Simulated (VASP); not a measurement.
# Electronic density of states of AgCl

AgCl in the cubic space group Fm3̄m, with a = 5.496 Å. Calculated in VASP with the r²SCAN+rVV10 functional (12 × 12 × 12 k-points). The cell was relaxed with r²SCAN+rVV10. Zero is the top of the valence band.

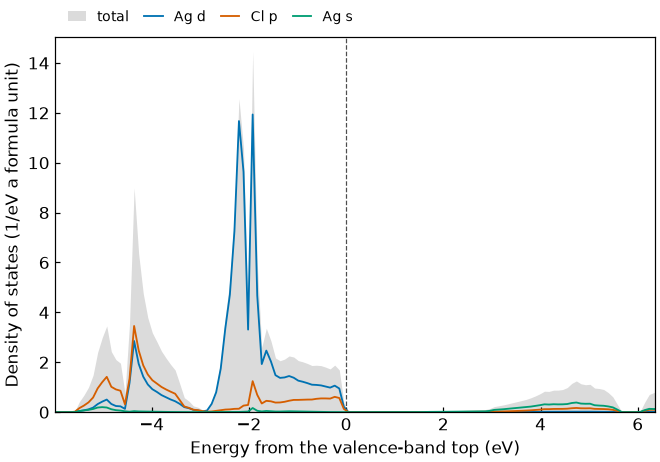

On the mesh of the run the filled and the empty states are 1.36 eV apart. The filled states reach without a break from zero down to about −5.5 eV and hold 16 electrons a formula unit; taken together they are mostly Ag d (about 60 %), then Cl p (20 %). The run's other 2 electrons a formula unit lie deeper. r²SCAN as a rule gives too small a gap, so the measured one is probably larger. Just above the gap the states are so sparse that the curve seems empty up to about 2.8 eV. The curves by orbital and the shares of the total count only what lies inside spheres round the atoms; the rest lies between them.

Cost of the run (VASP, SCF and DOS, r2SCAN+rVV10, AgCl, 2 atoms, k-mesh 12×12×12, cutoff 400 eV): 71 s of wall time on 2 MPI ranks of Intel Xeon 6975P-C (Granite Rapids), shared host.
